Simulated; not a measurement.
# The two refractive indices of HfS₂

HfS₂, trigonal, space group P3̄m1 (No. 164); a = 3.640 Å and c = 6.056 Å. The response was computed with PBE, from independent transitions between the bands, on a mesh of 6 × 6 × 3 k-points.

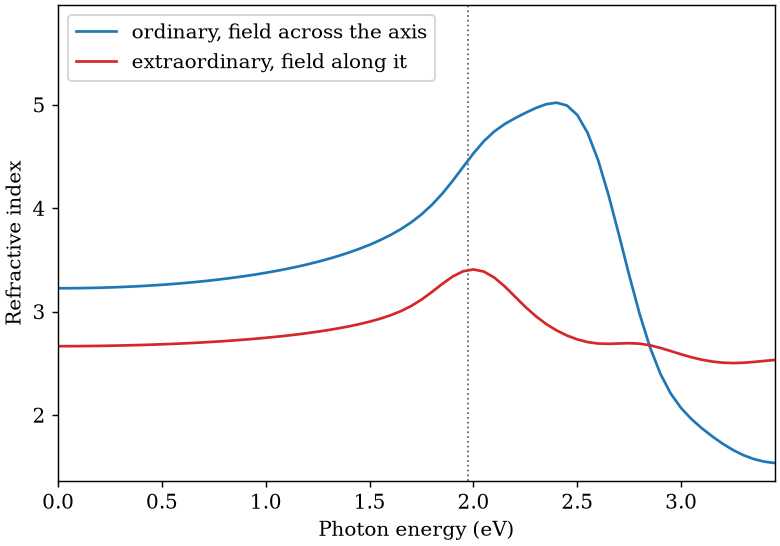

| photon energy (eV) | ordinary | extraordinary | difference |
| --- | --- | --- | --- |
| 0 | 3.226 | 2.667 | −0.559 |
| 1 | 3.376 | 2.748 | −0.628 |

In this calculation the crystal is optically negative below the gap: light polarised along the optic axis sees the lower index, and the difference far below the gap is −0.559. At 1.9 eV, just below the smallest vertical gap on the mesh of 1.97 eV, it is −0.925. The dotted line marks that gap. Local fields are left out. They act differently on the two directions and can change the difference.

Small bumps, above all near the onset, can be left over from the k-mesh. Excitons, which would raise the index near the gap, are left out. The smallest gap of all, 1.23 eV on the mesh, is indirect; the weak absorption that sets in there needs phonons and is missing here. Two errors of the gap work against each other: PBE as a rule makes it too small, and leaving out spin–orbit coupling, which is sizeable for Hf, as a rule makes it too large.

Cost of the run (SCF and optical response, PBE, HfS2, 3 atoms, k-mesh 7×7×4, cutoff 420 eV, dense mesh 6×6×3): 15 s of wall time on 4 threads of Arm Neoverse V2, shared host.
